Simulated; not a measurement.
# SiNi: further runs on the relaxed cell

The task, for SiNi: relax it again with other functionals.

Computed with an electronic-structure code (DFT PBE, scalar-relativistic, plane waves, PAW, unless a step's input says otherwise).

3 further runs of the same task are left out: 1 for a known fault of the program, 1 that didn't finish, 1 set aside as unsound or not needed.

### Step 1. Starting point

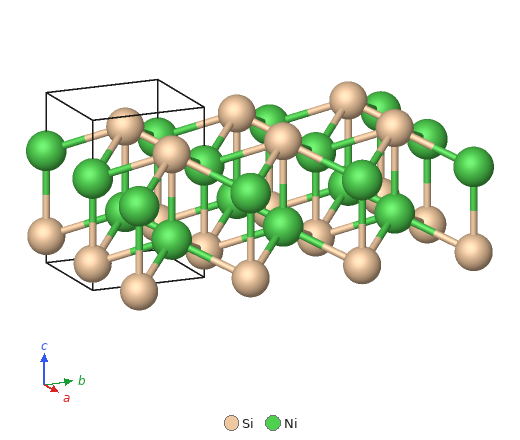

The starting structure, seen slightly off an axis (silicon light orange, nickel green). 2×3×1 cells are drawn. Atoms on the faces are drawn again on the opposite ones.

Coordinates:

```xyz
4
Lattice="3.0553 0.0000 0.0000 0.0000 3.2583 0.0000 0.0000 0.0000 4.7094" Properties=species:S:1:pos:R:3 pbc="T T T"
Si    1.5276    1.6292    3.9709
Si    0.0000    0.0000    0.7385
Ni    1.5276    1.6292    1.6121
Ni    0.0000    0.0000    3.0973
```

It is the result of an earlier relaxation at this level (volume 11.72 Å³/atom; gap on the mesh: none (metal)).

### Step 2. Relaxing with PBEsol

input.yaml

```yaml
crystal:
  lattice:
    - [3.0552835513, 0.0, 0.0]
    - [0.0, 3.2583147497, 0.0]
    - [0.0, 0.0, 4.7093899711]
  atoms:
    - { symbol: Si, position: [0.5, 0.5, 0.8431827248] }
    - { symbol: Si, position: [0.0, 0.0, 0.1568172752] }
    - { symbol: Ni, position: [0.5, 0.5, 0.342305983] }
    - { symbol: Ni, position: [0.0, 0.0, 0.657694017] }
basis:
  ecutwfc: 420
kpoints:
  mp_grid: { grid: [14, 12, 10] }
hamiltonian:
  xc: pbesol
scf:
  occupations: { method: gaussian, width: 0.1 }
output:
  forces: true
  stress: true
  eigenvalues: true
relax:
  adjacent_minimum: "off"
  f_tol: 0.005
  max_steps: 50
  cell: { stress_tol: 0.05 }
```

Started as:

```console
dft run input.yaml --threads 1 --pin off --max-ram 2560MiB --backend cpu --events-out ev --progress --plain --runs-dir out
```

Output:

```text
Warning: RAYON_NUM_THREADS=1 ignored (pool sized by the plan → 1); use --threads N
Engine: dft, aarch64-unknown-linux-gnu
Pseudopotentials: kind: paw
Pseudopotential: Si, paw, valence charge 4, recommended cutoff 420 eV (normal), Si.paw
Pseudopotential: Ni, paw, valence charge 18, recommended cutoff 420 eV (normal), Ni.paw
Functional definition: PBEsol
  exchange = pbesol_x
  correlation = pbesol_c
Crystal: 4 atoms, lattice volume = 46.882 Å³
Basis set: ecut = 420 eV, 919 PW (Γ), exchange–correlation on 48×48×64 points (8 copies of the dense FFT grid, shifted against one another)
Bands: 27, of which v1, the nominal top of the filled ones, is band 22 counted from 1 (21 counted from 0)
Symmetry: 8 space group operations
Space group: Pmmn (ITA 59), of the structure as read, at distance tolerance 3.6e-5 Å
k-points: 336 of 1680
Non-local potential: Si, projectors of the file, l = 0: 2, l = 1: 2, l = 2: 2
Non-local potential: Ni, projectors of the file, l = 0: 3, l = 1: 2, l = 2: 3, l = 3: 1
PAW form: soft (Blöchl's): semilocal exchange-correlation on the pseudo side does not see the compensation charge
PAW frozen core: Si, regenerated for the run's functional, and the local potential with it (the file was generated under x = pbe(κ = 0.804, μ = 0.2195149727645171), c = pbe(β = 0.06672455060314922))
PAW frozen core: Ni, regenerated for the run's functional, and the local potential with it (the file was generated under x = pbe(κ = 0.804, μ = 0.2195149727645171), c = pbe(β = 0.06672455060314922))
PAW one-centre angular grid: Si, 110 points (default); XC on 64 Gauss nodes
PAW one-centre angular grid: Ni, 590 points (default); XC on 64 Gauss nodes
Initial density: superposition of atomic densities (neutral atoms: chi_scale 0, normalization atom), corrected by the library's trained network
Initial wavefunctions: pseudopotential atomic-orbital guess
Functional: x = pbesol(κ = 0.804, μ = 0.12345679012345678), c = pbesol(β = 0.046)
SCF iter   1: F=—  HF=-12855.094754 eV  |F-HF|=—  |Δ(HF+E_count)|=         —  Δρ=1.63e-2  dr2=6.56e-2  ethr=1.77e-3  ⟨swp⟩=5.2  Hψ=38006  notcnv=0
preconditioner: auto → Kerker (q_TF=auto, 2.700 Å⁻¹)  [metal: Δε(μ)=0.015 eV  Ē_g=7.341 eV  σ=0.100 eV  W_gap=0.08  n_scr=16 (ndim 8)  ℏωp=28.7 eV  f_vac=0.000  D(μ)=1.17/eV (n_scr^D=6)]
SCF iter   2: F=—  HF=-12855.084081 eV  |F-HF|=—  |Δ(HF+E_count)|=   1.07e-2  Δρ=3.81e-3  dr2=4.49e-3  ethr=1.49e-4  ⟨swp⟩=2.9  Hψ=19543  notcnv=0  defer=177
SCF iter   3: F=—  HF=-12855.083174 eV  |F-HF|=—  |Δ(HF+E_count)|=   9.07e-4  Δρ=1.28e-3  dr2=8.63e-4  ethr=1.02e-5  ⟨swp⟩=1.1  Hψ=9002  notcnv=0  defer=177
SCF iter   4: F=—  HF=-12855.082914 eV  |F-HF|=—  |Δ(HF+E_count)|=   2.60e-4  Δρ=3.67e-4  dr2=7.91e-5  ethr=1.96e-6  ⟨swp⟩=2.1  Hψ=12587  notcnv=0  defer=177
SCF iter   5: F=—  HF=-12855.082922 eV  |F-HF|=—  |Δ(HF+E_count)|=   8.47e-6  Δρ=7.52e-5  dr2=4.82e-6  ethr=1.80e-7  ⟨swp⟩=2.5  Hψ=14025  notcnv=0  defer=177
SCF iter   6: F=—  HF=-12855.082922 eV  |F-HF|=—  |Δ(HF+E_count)|=   5.85e-7  Δρ=2.06e-5  dr2=1.97e-7  ethr=1.10e-8  ⟨swp⟩=2.3  Hψ=13422  notcnv=0  defer=177
SCF iter   7: F=-12855.082922 eV  HF=-12855.082922 eV  |F-HF|=6.34e-9  |Δ(HF+E_count)|=   2.76e-9  Δρ=6.72e-6  dr2=1.93e-8  ethr=2.27e-10  ⟨swp⟩=7.0  Hψ=38170  notcnv=0
SCF 1 converged in 7 iterations: F = -12855.082922 eV  dr2 = 1.93e-8
relax step   1: F+E_penalty+E_count = -12855.08292188 eV  Δ(F+E_penalty+E_count) = +0.000e0 eV  max|allowed force component| = 1.104e-1 eV/Å  Δτ_max = 0.0000 Å  P = -6.191 GPa  Ω = 46.882 Å³  (7 SCF iters, dr2 threshold 1.00e-7 eV, accepted)
Crystal: 4 atoms, lattice volume = 45.918 Å³
Basis set: ecut = 420 eV, 907 PW (Γ), exchange–correlation on 48×48×64 points (8 copies of the dense FFT grid, shifted against one another)
Initial density: handed on by an earlier stage of this run
Initial wavefunctions: those handed on with the density
iter 1 solved again at ethr=5.57e-6 eV; its pass at ethr=3.10e-3 eV (dr2=2.45e-3 eV) is discarded
SCF iter   1: F=—  HF=-12855.109748 eV  |F-HF|=—  |Δ(HF+E_count)|=         —  Δρ=2.87e-3  dr2=2.16e-3  ethr=5.57e-6  ⟨swp⟩=1.2  Hψ=44532  notcnv=0
preconditioner: auto → Kerker (q_TF=auto, 2.709 Å⁻¹)  [metal: Δε(μ)=0.009 eV  Ē_g=7.500 eV  σ=0.100 eV  W_gap=0.05  n_scr=16 (ndim 8)  ℏωp=29.0 eV  f_vac=0.000  D(μ)=1.12/eV (n_scr^D=6)]
SCF iter   2: F=—  HF=-12855.109414 eV  |F-HF|=—  |Δ(HF+E_count)|=   3.34e-4  Δρ=8.29e-4  dr2=2.55e-4  ethr=4.91e-6  ⟨swp⟩=1.9  Hψ=12464  notcnv=0
SCF iter   3: F=—  HF=-12855.109352 eV  |F-HF|=—  |Δ(HF+E_count)|=   6.22e-5  Δρ=2.85e-4  dr2=5.15e-5  ethr=5.80e-7  ⟨swp⟩=1.5  Hψ=11900  notcnv=0
SCF iter   4: F=—  HF=-12855.109340 eV  |F-HF|=—  |Δ(HF+E_count)|=   1.14e-5  Δρ=1.57e-4  dr2=1.47e-5  ethr=1.17e-7  ⟨swp⟩=2.2  Hψ=13492  notcnv=0
iter 5 did not close the SCF: its close was put off for the readings that it lacked (scf_convergence_deferred on its scf_iter line)
SCF iter   5: F=-12855.109338 eV  HF=-12855.109338 eV  |F-HF|=1.21e-7  |Δ(HF+E_count)|=   2.40e-6  Δρ=1.13e-5  dr2=1.45e-7  ethr=3.35e-8  ⟨swp⟩=1.5  Hψ=10448  notcnv=0
SCF iter   6: F=-12855.109338 eV  HF=-12855.109338 eV  |F-HF|=4.00e-9  |Δ(HF+E_count)|=   3.49e-8  Δρ=4.26e-6  dr2=7.68e-9  ethr=3.30e-10  ⟨swp⟩=3.0  Hψ=34929  notcnv=0
SCF 2 converged in 6 iterations: F = -12855.109338 eV  dr2 = 7.68e-9
relax step   2: F+E_penalty+E_count = -12855.10933785 eV  Δ(F+E_penalty+E_count) = -2.642e-2 eV  max|allowed force component| = 9.926e-2 eV/Å  Δτ_max = 0.0046 Å  P = -2.678 GPa  Ω = 45.918 Å³  energy of the carried Pulay correction = +2.889e-4 eV  (6 SCF iters, dr2 threshold 4.00e-7 eV, accepted)
Crystal: 4 atoms, lattice volume = 45.234 Å³
Basis set: ecut = 420 eV, 887 PW (Γ), exchange–correlation on 48×48×64 points (8 copies of the dense FFT grid, shifted against one another)
iter 1 solved again at ethr=3.81e-6 eV; its pass at ethr=3.10e-3 eV (dr2=1.68e-3 eV) is discarded
SCF iter   1: F=—  HF=-12855.115598 eV  |F-HF|=—  |Δ(HF+E_count)|=         —  Δρ=2.33e-3  dr2=1.45e-3  ethr=3.81e-6  ⟨swp⟩=1.1  Hψ=44359  notcnv=0
preconditioner: auto → Kerker (q_TF=auto, 2.716 Å⁻¹)  [metal: Δε(μ)=0.012 eV  Ē_g=7.605 eV  σ=0.100 eV  W_gap=0.07  n_scr=16 (ndim 8)  ℏωp=29.2 eV  f_vac=0.000  D(μ)=1.13/eV (n_scr^D=6)]
SCF iter   2: F=—  HF=-12855.115379 eV  |F-HF|=—  |Δ(HF+E_count)|=   2.20e-4  Δρ=6.47e-4  dr2=1.58e-4  ethr=3.29e-6  ⟨swp⟩=1.9  Hψ=12541  notcnv=0
SCF iter   3: F=—  HF=-12855.115344 eV  |F-HF|=—  |Δ(HF+E_count)|=   3.48e-5  Δρ=2.29e-4  dr2=3.14e-5  ethr=3.58e-7  ⟨swp⟩=1.5  Hψ=11999  notcnv=0
SCF iter   4: F=—  HF=-12855.115337 eV  |F-HF|=—  |Δ(HF+E_count)|=   6.73e-6  Δρ=1.25e-4  dr2=9.21e-6  ethr=7.13e-8  ⟨swp⟩=2.2  Hψ=13670  notcnv=0
iter 5 did not close the SCF: its close was put off for the readings that it lacked (scf_convergence_deferred on its scf_iter line)
SCF iter   5: F=-12855.115335 eV  HF=-12855.115336 eV  |F-HF|=1.47e-7  |Δ(HF+E_count)|=   1.47e-6  Δρ=1.01e-5  dr2=1.43e-7  ethr=2.09e-8  ⟨swp⟩=1.5  Hψ=10333  notcnv=0
SCF iter   6: F=-12855.115336 eV  HF=-12855.115336 eV  |F-HF|=3.03e-9  |Δ(HF+E_count)|=   4.63e-9  Δρ=3.12e-6  dr2=4.30e-9  ethr=3.24e-10  ⟨swp⟩=3.0  Hψ=34858  notcnv=0
SCF 3 converged in 6 iterations: F = -12855.115336 eV  dr2 = 4.30e-9
relax step   3: F+E_penalty+E_count = -12855.11533553 eV  Δ(F+E_penalty+E_count) = -5.998e-3 eV  max|allowed force component| = 1.697e-2 eV/Å  Δτ_max = 0.0031 Å  P = +0.186 GPa  Ω = 45.234 Å³  energy of the carried Pulay correction = +4.977e-4 eV  (6 SCF iters, dr2 threshold 4.00e-7 eV, accepted)
Crystal: 4 atoms, lattice volume = 45.269 Å³
iter 1 solved again at ethr=1.13e-8 eV; its pass at ethr=3.10e-3 eV (dr2=4.96e-6 eV) is discarded
SCF iter   1: F=—  HF=-12855.115403 eV  |F-HF|=—  |Δ(HF+E_count)|=         —  Δρ=1.52e-4  dr2=5.00e-6  ethr=1.13e-8  ⟨swp⟩=3.2  Hψ=49982  notcnv=0
preconditioner: auto → Kerker (q_TF=auto, 2.715 Å⁻¹)  [metal: Δε(μ)=0.011 eV  Ē_g=7.600 eV  σ=0.100 eV  W_gap=0.06  n_scr=16 (ndim 8)  ℏωp=29.2 eV  f_vac=0.000  D(μ)=1.12/eV (n_scr^D=6)]
SCF iter   2: F=—  HF=-12855.115415 eV  |F-HF|=—  |Δ(HF+E_count)|=   1.20e-5  Δρ=7.16e-5  dr2=1.24e-6  ethr=1.13e-8  ⟨swp⟩=1.0  Hψ=9074  notcnv=0
iter 3 did not close the SCF: its close was put off for the readings that it lacked (scf_convergence_deferred on its scf_iter line)
SCF iter   3: F=-12855.115414 eV  HF=-12855.115415 eV  |F-HF|=8.89e-8  |Δ(HF+E_count)|=   2.88e-7  Δρ=1.96e-5  dr2=1.22e-7  ethr=2.82e-9  ⟨swp⟩=2.1  Hψ=13847  notcnv=0
iter 4 did not close the SCF: its close was put off for the readings that it lacked (scf_convergence_deferred on its scf_iter line)
SCF iter   4: F=-12855.115414 eV  HF=-12855.115414 eV  |F-HF|=1.37e-8  |Δ(HF+E_count)|=   3.19e-8  Δρ=7.15e-6  dr2=1.76e-8  ethr=2.76e-10  ⟨swp⟩=2.2  Hψ=13762  notcnv=0
iter 5 did not close the SCF: its close was put off for the readings that it lacked (scf_convergence_deferred on its scf_iter line)
SCF iter   5: F=-12855.115414 eV  HF=-12855.115414 eV  |F-HF|=3.00e-10  |Δ(HF+E_count)|=   3.13e-9  Δρ=9.32e-7  dr2=3.22e-10  ethr=3.99e-11  ⟨swp⟩=1.8  Hψ=13103  notcnv=0
SCF iter   6: F=-12855.115414 eV  HF=-12855.115414 eV  |F-HF|=7.28e-12  |Δ(HF+E_count)|=  3.09e-11  Δρ=3.86e-7  dr2=4.48e-11  ethr=1.00e-12  ⟨swp⟩=1.5  Hψ=25584  notcnv=0
SCF 4 converged in 6 iterations: F = -12855.115414 eV  dr2 = 4.48e-11
relax step   4: F+E_penalty+E_count = -12855.11541447 eV  Δ(F+E_penalty+E_count) = -7.894e-5 eV  max|allowed force component| = 5.760e-3 eV/Å  Δτ_max = 0.0009 Å  P = +0.030 GPa  Ω = 45.269 Å³  energy of the carried Pulay correction = +4.868e-4 eV  (6 SCF iters, dr2 threshold 2.46e-7 eV, accepted)
Crystal: 4 atoms, lattice volume = 45.279 Å³
Basis set: ecut = 420 eV, 895 PW (Γ), exchange–correlation on 48×48×64 points (8 copies of the dense FFT grid, shifted against one another)
iter 1 solved again at ethr=2.15e-8 eV; its pass at ethr=3.10e-3 eV (dr2=9.48e-6 eV) is discarded
SCF iter   1: F=—  HF=-12855.115471 eV  |F-HF|=—  |Δ(HF+E_count)|=         —  Δρ=2.32e-4  dr2=1.07e-5  ethr=2.15e-8  ⟨swp⟩=3.0  Hψ=51172  notcnv=0
preconditioner: auto → Kerker (q_TF=auto, 2.715 Å⁻¹)  [metal: Δε(μ)=0.010 eV  Ē_g=7.601 eV  σ=0.100 eV  W_gap=0.05  n_scr=16 (ndim 8)  ℏωp=29.2 eV  f_vac=0.000  D(μ)=1.14/eV (n_scr^D=6)]
SCF iter   2: F=—  HF=-12855.115483 eV  |F-HF|=—  |Δ(HF+E_count)|=   1.12e-5  Δρ=1.31e-4  dr2=4.26e-6  ethr=2.15e-8  ⟨swp⟩=1.0  Hψ=9072  notcnv=0
SCF iter   3: F=—  HF=-12855.115481 eV  |F-HF|=—  |Δ(HF+E_count)|=   1.10e-6  Δρ=1.75e-5  dr2=1.26e-7  ethr=9.68e-9  ⟨swp⟩=2.4  Hψ=11882  notcnv=0
iter 4 did not close the SCF: its close was put off for the readings that it lacked (scf_convergence_deferred on its scf_iter line)
SCF iter   4: F=-12855.115481 eV  HF=-12855.115481 eV  |F-HF|=2.12e-8  |Δ(HF+E_count)|=   2.59e-8  Δρ=8.81e-6  dr2=2.01e-8  ethr=2.86e-10  ⟨swp⟩=2.0  Hψ=13787  notcnv=0
iter 5 did not close the SCF: its close was put off for the readings that it lacked (scf_convergence_deferred on its scf_iter line)
SCF iter   5: F=-12855.115481 eV  HF=-12855.115481 eV  |F-HF|=5.35e-10  |Δ(HF+E_count)|=   3.79e-9  Δρ=1.76e-6  dr2=9.33e-10  ethr=4.57e-11  ⟨swp⟩=2.1  Hψ=13061  notcnv=0
SCF iter   6: F=-12855.115481 eV  HF=-12855.115481 eV  |F-HF|=3.46e-11  |Δ(HF+E_count)|=  1.75e-10  Δρ=4.34e-7  dr2=7.08e-11  ethr=2.12e-12  ⟨swp⟩=2.0  Hψ=28976  notcnv=0
SCF 5 converged in 6 iterations: F = -12855.115481 eV  dr2 = 7.08e-11
relax step   5: F+E_penalty+E_count = -12855.11548143 eV  Δ(F+E_penalty+E_count) = -6.696e-5 eV  max|allowed force component| = 3.197e-3 eV/Å  Δτ_max = 0.0009 Å  P = -0.049 GPa  Ω = 45.279 Å³  energy of the carried Pulay correction = +4.837e-4 eV  (6 SCF iters, dr2 threshold 3.36e-8 eV, accepted)
Crystal: 4 atoms, lattice volume = 45.258 Å³
iter 1 solved again at ethr=3.93e-8 eV; its pass at ethr=3.10e-3 eV (dr2=1.73e-5 eV) is discarded
SCF iter   1: F=—  HF=-12855.115504 eV  |F-HF|=—  |Δ(HF+E_count)|=         —  Δρ=2.36e-4  dr2=1.59e-5  ethr=3.93e-8  ⟨swp⟩=3.1  Hψ=49884  notcnv=0
preconditioner: auto → Kerker (q_TF=auto, 2.716 Å⁻¹)  [metal: Δε(μ)=0.007 eV  Ē_g=7.605 eV  σ=0.100 eV  W_gap=0.04  n_scr=16 (ndim 8)  ℏωp=29.2 eV  f_vac=0.000  D(μ)=1.14/eV (n_scr^D=6)]
SCF iter   2: F=—  HF=-12855.115515 eV  |F-HF|=—  |Δ(HF+E_count)|=   1.07e-5  Δρ=1.23e-4  dr2=5.39e-6  ethr=3.62e-8  ⟨swp⟩=1.0  Hψ=9072  notcnv=0
SCF iter   3: F=—  HF=-12855.115514 eV  |F-HF|=—  |Δ(HF+E_count)|=   1.18e-6  Δρ=2.56e-5  dr2=3.24e-7  ethr=1.23e-8  ⟨swp⟩=2.7  Hψ=13866  notcnv=0
SCF iter   4: F=—  HF=-12855.115513 eV  |F-HF|=—  |Δ(HF+E_count)|=   6.98e-8  Δρ=1.13e-5  dr2=3.66e-8  ethr=7.37e-10  ⟨swp⟩=2.3  Hψ=13921  notcnv=0
iter 5 did not close the SCF: its close was put off for the readings that it lacked (scf_convergence_deferred on its scf_iter line)
SCF iter   5: F=-12855.115513 eV  HF=-12855.115513 eV  |F-HF|=7.55e-10  |Δ(HF+E_count)|=   7.85e-9  Δρ=1.75e-6  dr2=1.47e-9  ethr=8.31e-11  ⟨swp⟩=2.5  Hψ=14610  notcnv=0
SCF iter   6: F=-12855.115513 eV  HF=-12855.115513 eV  |F-HF|=2.07e-10  |Δ(HF+E_count)|=  2.53e-10  Δρ=8.58e-7  dr2=3.40e-10  ethr=3.34e-12  ⟨swp⟩=2.2  Hψ=29648  notcnv=0
SCF 6 converged in 6 iterations: F = -12855.115513 eV  dr2 = 3.40e-10
relax step   6: F+E_penalty+E_count = -12855.11551344 eV  Δ(F+E_penalty+E_count) = -3.201e-5 eV  max|allowed force component| = 3.810e-3 eV/Å  Δτ_max = 0.0005 Å  P = +0.005 GPa  Ω = 45.258 Å³  energy of the carried Pulay correction = +4.901e-4 eV  (6 SCF iters, dr2 threshold 2.26e-8 eV, accepted)
Initial wavefunctions: pseudopotential atomic-orbital guess (no wavefunctions were taken with the density)
iter 1 solved again at ethr=4.24e-7 eV; its pass at ethr=3.10e-3 eV (dr2=1.87e-4 eV) is discarded
SCF iter   1: F=—  HF=-12855.115047 eV  |F-HF|=—  |Δ(HF+E_count)|=         —  Δρ=4.33e-5  dr2=9.66e-8  ethr=4.24e-7  ⟨swp⟩=2.9  Hψ=59255  notcnv=0
eigensolver tolerance schedule: the retry pair's looser diagonalisation over-reported the residual by 1931.97 of it (diagonalisation noise at 0.36 of the residual, at the tolerance the schedule requests for it); recorded, not acted on — ethr = c·dr2/N_el stays at c = 1.0e-1
SCF iter   2: F=—  HF=-12855.115057 eV  |F-HF|=—  |Δ(HF+E_count)|=   9.93e-6  Δρ=2.50e-5  dr2=1.27e-7  ethr=2.20e-10  ⟨swp⟩=2.6  Hψ=17078  notcnv=0
SCF iter   3: F=—  HF=-12855.115057 eV  |F-HF|=—  |Δ(HF+E_count)|=   5.67e-9  Δρ=9.89e-6  dr2=2.00e-8  ethr=2.20e-10  ⟨swp⟩=1.0  Hψ=9072  notcnv=0
SCF iter   4: F=—  HF=-12855.115057 eV  |F-HF|=—  |Δ(HF+E_count)|=   3.17e-9  Δρ=1.22e-6  dr2=1.55e-10  ethr=4.55e-11  ⟨swp⟩=2.0  Hψ=12232  notcnv=0
iter 5 did not close the SCF: its close was put off for the readings that it lacked (scf_convergence_deferred on its scf_iter line)
SCF iter   5: F=-12855.115057 eV  HF=-12855.115057 eV  |F-HF|=1.09e-11  |Δ(HF+E_count)|=  2.51e-10  Δρ=2.88e-7  dr2=1.15e-11  ethr=1.00e-12  ⟨swp⟩=2.3  Hψ=16454  notcnv=0
SCF iter   6: F=-12855.115057 eV  HF=-12855.115057 eV  |F-HF|=5.46e-12  |Δ(HF+E_count)|=    0.00e0  Δρ=4.45e-8  dr2=5.19e-13  ethr=1.00e-12  ⟨swp⟩=3.0  Hψ=33540  notcnv=0
SCF 7 converged in 6 iterations: F = -12855.115057 eV  dr2 = 5.19e-13
relax step   7: F+E_penalty+E_count = -12855.11505697 eV  Δ(F+E_penalty+E_count) = +4.565e-4 eV  max|allowed force component| = 3.908e-3 eV/Å  Δτ_max = 0.0000 Å  P = +0.004 GPa  Ω = 45.258 Å³  stress off target by 1.45e-2 GPa  SCF on the basis re-selected at this cell (its energy is not comparable with the rows above)  (6 SCF iters)
basis re-selected at this cell: Δ(F+E_penalty+E_count) = +4.565e-4 eV, ΔP = -0.000 GPa vs the last step (what re-selecting the basis moved, of the pressure what is left beyond the Pulay correction that the steps carried, after the strain that the cell walked since its last selection, with what the two solves' SCF thresholds leave and, on support functions, any second-order correction that the steps lacked; it is no measure of the basis error at this ecutwfc). This SCF's stress stands 1.45e-2 GPa from its target on what of the cell is left free (relax.cell.stress_tol is 5.00e-2 GPa) and its largest allowed force component is 3.91e-3 eV/Å (relax.f_tol is 5.00e-3 eV/Å): within both
SCF converged after 6 iterations
Free energy (F): -12855.115057 eV
Harris-Foulkes:  -12855.115057 eV  (|F-HF|=5.46e-12)
Internal energy: -12855.109339 eV  (E = F + TS)
E sigma→0 (E₀):  -12855.112198 eV
Entropy (-TS):   -0.005718 eV (-1.429 meV/atom)
Fermi energy:    16.161584 eV
--- Per-component energies (eV) ---
  E_band       = -594.791404
  E_kinetic    = 660.046990
  E_local      = -8870.779503  (includes V_loc(G=0)·N_el)
  E_nonlocal   = 1323.248771
  E_hartree    = 3834.364785
  E_xc         = -284.526107
  E_vxc        = -320.538167  (∫ρ·V_xc dr)
  E_paw        = -4189.403828  (= ΣΔE_a)
  E_vpaw       = -1055.500074  (= ΣTr[D̂ρ^β])
  E_aug_tail   = 0.001040  (compensation charges beyond the density's cutoff)
  E_ewald      = -5328.519187
  E_core_change = 0.457699  (= ΣΔE_core)
  E_smearing   = -0.005718  (= −TS)
  E_closure    = -0.000000  (closes the sum)
  Σ components = -12855.115057   (vs F -12855.115057, Δ=0.00e0)
--- Forces (eV/Å), atoms counted from 1 ---
  atom   1  Si     0.00000000     0.00000000    -0.00163536
  atom   2  Si     0.00000000     0.00000000     0.00163536
  atom   3  Ni     0.00000000     0.00000000     0.00390786
  atom   4  Ni     0.00000000     0.00000000    -0.00390786
  max |Σ_I F_I| component: 0.00e0 eV/Å
--- Stress (GPa, compression-positive) ---
       -0.007793       0.000000       0.000000
        0.000000       0.014524       0.000000
        0.000000       0.000000       0.006370
  P = ⅓ Tr σ = 0.0044 GPa (0.044 kbar)
--- Band table (eV; the first three rows and the last of 336) ---
  k-point 0: bands = ["-87.5596", "-87.5498", "-48.2311", "-48.2018", "-48.1089", "-48.0703", "-48.0346", "-48.0031", "2.0459", "7.8748", "9.4570", "11.8381", "12.4912", "13.0605", "13.2138", "13.3407", "13.4475", "13.4965", "13.7711", "14.1130", "14.1547", "15.0851", "16.9605", "19.2719", "21.3229", "21.6257", "23.1099"]
  k-point 1: bands = ["-87.5596", "-87.5498", "-48.2310", "-48.2018", "-48.1089", "-48.0703", "-48.0346", "-48.0031", "2.1012", "7.4963", "9.7090", "11.8597", "12.4764", "13.0630", "13.2179", "13.3923", "13.4309", "13.4319", "13.7312", "14.1084", "14.3437", "15.2516", "17.0800", "19.2353", "21.2506", "21.3018", "22.8084"]
  k-point 2: bands = ["-87.5596", "-87.5497", "-48.2309", "-48.2020", "-48.1089", "-48.0704", "-48.0346", "-48.0031", "2.2604", "6.7717", "10.0954", "11.9172", "12.4352", "13.0706", "13.2289", "13.3023", "13.3536", "13.4551", "13.6326", "14.0962", "15.0002", "15.6786", "17.4129", "19.1393", "20.4614", "21.2486", "22.1234"]
  k-point 335: bands = ["-87.5537", "-87.5537", "-48.2151", "-48.2151", "-48.1012", "-48.1012", "-48.0252", "-48.0252", "8.7534", "8.7534", "9.2995", "9.2995", "11.1420", "11.1420", "12.3905", "12.3905", "13.2991", "13.2991", "14.1105", "14.1105", "14.5562", "14.5562", "15.7824", "15.7824", "17.1847", "17.1847", "24.2999"]
--- Relaxed structure (6 steps of the walk, 6 accepted, 1 SCFs on fresh bases) ---
  F+E_penalty+E_count = -12855.11505697 eV   max|allowed force component| = 3.908e-3 eV/Å   (the final SCF, on the basis selected at the relaxed cell)
  cell:  # Å, volume = 45.2583 Å³
    - [2.9935408047669085, 0.0, 0.0]
    - [0.0, 3.235444977758974, 0.0]
    - [0.0, 0.0, 4.6728236889506]
  atoms:
    - { symbol: Si, position: [0.5, 0.5, 0.8426115036311613] }
    - { symbol: Si, position: [0.0, 0.0, 0.1573884963688388] }
    - { symbol: Ni, position: [0.5, 0.5, 0.3432343582940458] }
    - { symbol: Ni, position: [0.0, 0.0, 0.656765641705954] }
```

Wall time 2.8 min (1 thread of Arm Neoverse V2, shared host); peak memory 0.59 GiB.

Relaxation path:

| step | energy from step 1 (eV/cell) | largest force component (eV/Å) | pressure (GPa) | volume (Å³) |
| --- | --- | --- | --- | --- |
| 1 | 0.0000 | 0.1104 | -6.19 | 46.88 |
| 2 | -0.0264 | 0.0993 | -2.68 | 45.92 |
| 3 | -0.0324 | 0.0170 | 0.19 | 45.23 |
| 4 | -0.0325 | 0.0058 | 0.03 | 45.27 |
| 5 | -0.0326 | 0.0032 | -0.05 | 45.28 |
| 6 | -0.0326 | 0.0038 | 0.00 | 45.26 |
| 7 | -0.0321 | 0.0039 | 0.00 | 45.26 |

Step 1 is the start. Step 7 repeats the geometry before it on a plane-wave basis chosen anew for that cell, so its energy need not be comparable with the rows above.

|  | before | after | change |
| --- | --- | --- | --- |
| a (Å) | 3.055 | 2.994 | -2.0 % |
| b (Å) | 3.258 | 3.235 | -0.7 % |
| c (Å) | 4.709 | 4.673 | -0.8 % |
| volume (Å³/atom) | 11.72 | 11.31 | -3.5 % |
| shortest distance (Å) | 2.351 | 2.334 | -0.7 % |
| space group (0.01 Å) | Pmmn | Pmmn | same |

The run keeps the 8 symmetry operations of the start, so it could not have lowered the symmetry.

[end of part 1 of 4]
